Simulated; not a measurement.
# Phonons of MgO under compression and expansion

Periclase (MgO, space group Fm3̄m, No. 225); a = 4.161 Å. Phonons computed with LDA in the unnamed code at this volume V and at 0.97 and 1.03 V.

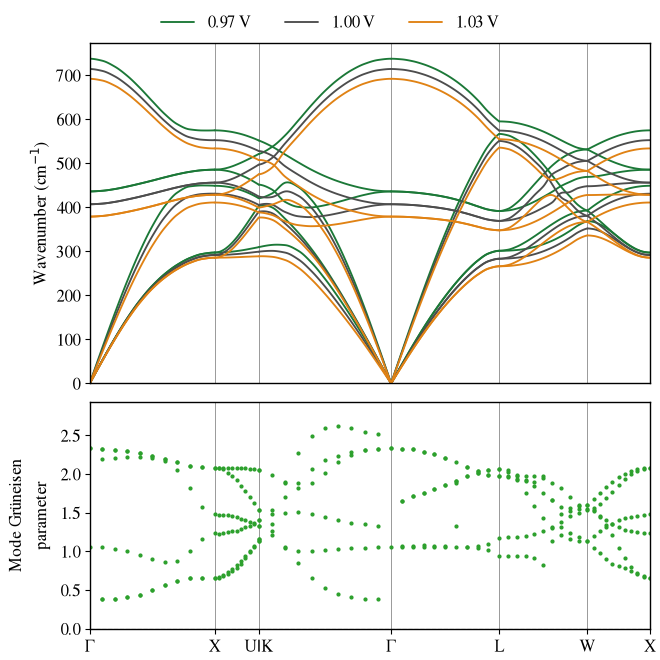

From 97 to 103 % of the volume the highest frequency goes from 738 cm⁻¹ to 692 cm⁻¹. Every branch softens as the crystal expands. The lower panel gives the mode Grüneisen parameters, −d ln ω / d ln V, one dot for each branch and wavevector. Their median on this path is 1.48.

Wall times in the study that this comes from, which may hold more runs than are used here (unnamed code, LDA, MgO, 2 atoms, k-mesh 8×8×8, cutoff 420 eV), all on 4 threads of Arm Neoverse V2, shared host:

| run | q-mesh | runs | wall time |
| --- | --- | --- | --- |
| SCF | – | 3 | 0.23 to 0.78 s each |
| cell relaxation | – | 2 | 0.43 to 1.4 s each |
| DFPT phonons and Raman tensors | – | 1 | 26 s |
| DFPT phonons | 4×4×4 | 3 | 17 to 20 s each |
